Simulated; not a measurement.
System: Cs3CoCl5, space group I4/mcm.

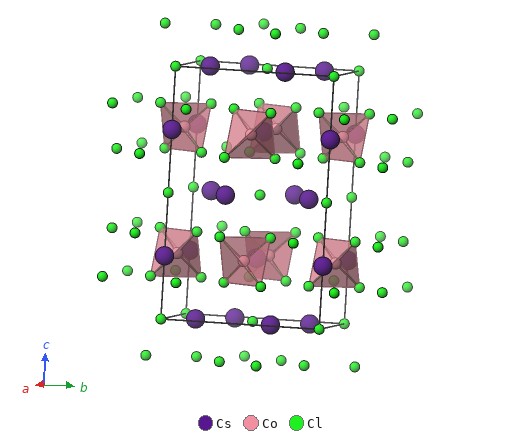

The structure (caesium purple, cobalt pink, chlorine green). Some periodic images of atoms are drawn too.

```xyz
18
Lattice="-4.6095 4.6095 7.2770 4.6095 -4.6095 7.2770 4.6095 4.6095 -7.2770" Properties=species:S:1:pos:R:3 pbc="T T T"
Cs    6.1352    1.5257    0.0000
Cs    3.0838    1.5257    7.2770
Cs   -1.5257    3.0838    7.2770
Cs    1.5257    3.0838    0.0000
Cs    0.0000    0.0000    3.6385
Cs    0.0000    0.0000   10.9155
Co    0.0000    4.6095    3.6385
Co    4.6095    0.0000    3.6385
Cl    0.0000    0.0000    0.0000
Cl    0.0000    0.0000    7.2770
Cl    1.2722    5.8817    2.2850
Cl    3.3373    1.2722    2.2850
Cl   -1.2722    3.3373    2.2850
Cl    5.8817   -1.2722    2.2850
Cl    1.2722    3.3373    4.9920
Cl    3.3373   -1.2722    4.9920
Cl   -1.2722    5.8817    4.9920
Cl    5.8817    1.2722    4.9920
```

Method: PBEsol with U = 3.5 eV on Co d; plane-wave spin-polarised DFT, collinear, default PAW files, self-consistent single point. Run with cutoff 420 eV, 4×4×4 k-mesh, Fermi-Dirac occupations, smearing width 0.05 eV, initial order ferro ++, supercell matrix ([1, 0, 0], [0, 1, 0], [0, 0, 1]), start orbitals atoms, PAW set soft 2, starting moments on Co, summing to 6 μB. The run is spin-polarised. Functional: PBEsol with U = 3.5 eV on Co d. The cell is a database entry; whether it is the phase that this substance takes at low temperature was not checked, so the results belong to this structure alone.

What does the calculation give for the site moment?

The site moments add up to 5.41 μB, near the cell's 6.00 μB; the rest lies between the atoms. Symmetry leaves 5 kinds of site among the 18 atoms, and equivalent atoms carry values of equal size. Of the site moment by atom, the largest in size is 2.49 μB, on Co7.

Site moment by atom:

```tsv
atom	site moment (μB)
Cs1	0.00
Cs2	0.00
Cs3	0.00
Cs4	0.00
Cs5	0.00
Cs6	0.00
Co7	2.49
Co8	2.49
Cl9	0.00
Cl10	0.00
Cl11	0.05
Cl12	0.05
Cl13	0.05
Cl14	0.05
Cl15	0.05
Cl16	0.05
Cl17	0.05
Cl18	0.05
```

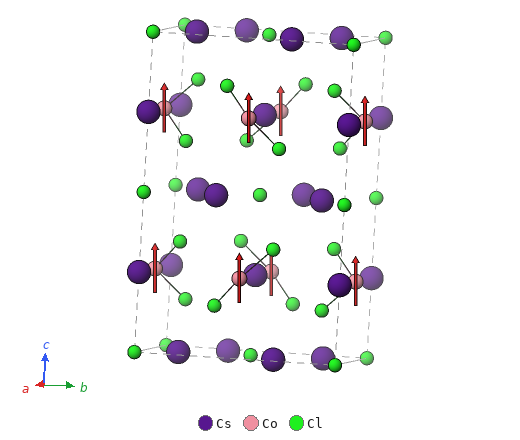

Site moment as arrows, the longest 2.49 μB. Up and down stand for the sign. Arrows give size and sign along the axis of quantisation, drawn up and down the page.

Cost of the run (SCF, PBEsol+U, spin-polarised, Cs3CoCl5, 18 atoms, k-mesh 4×4×4, cutoff 420 eV): 3.8 s of wall time on 1 × NVIDIA GB200 (shared by up to 2 runs) with 32 threads of Arm Neoverse V2, shared host.

[Logs and program files are shortened in this print: banners, set-up blocks, solver, clock and traceback lines can be left out without a mark of their own.]

[Logs are printed without paths, hosts, clocks, repeated set-up lines and the standing remarks that a program may print on its own settings, such as how far it seeks lower states.]

[Hosts, paths, dates, database ids (printed as entryN), source tags and the programs' standing remarks are cut or masked in the printed files.]

[Where a cell is said to come from a database of computed structures, the database is the Materials Project.]
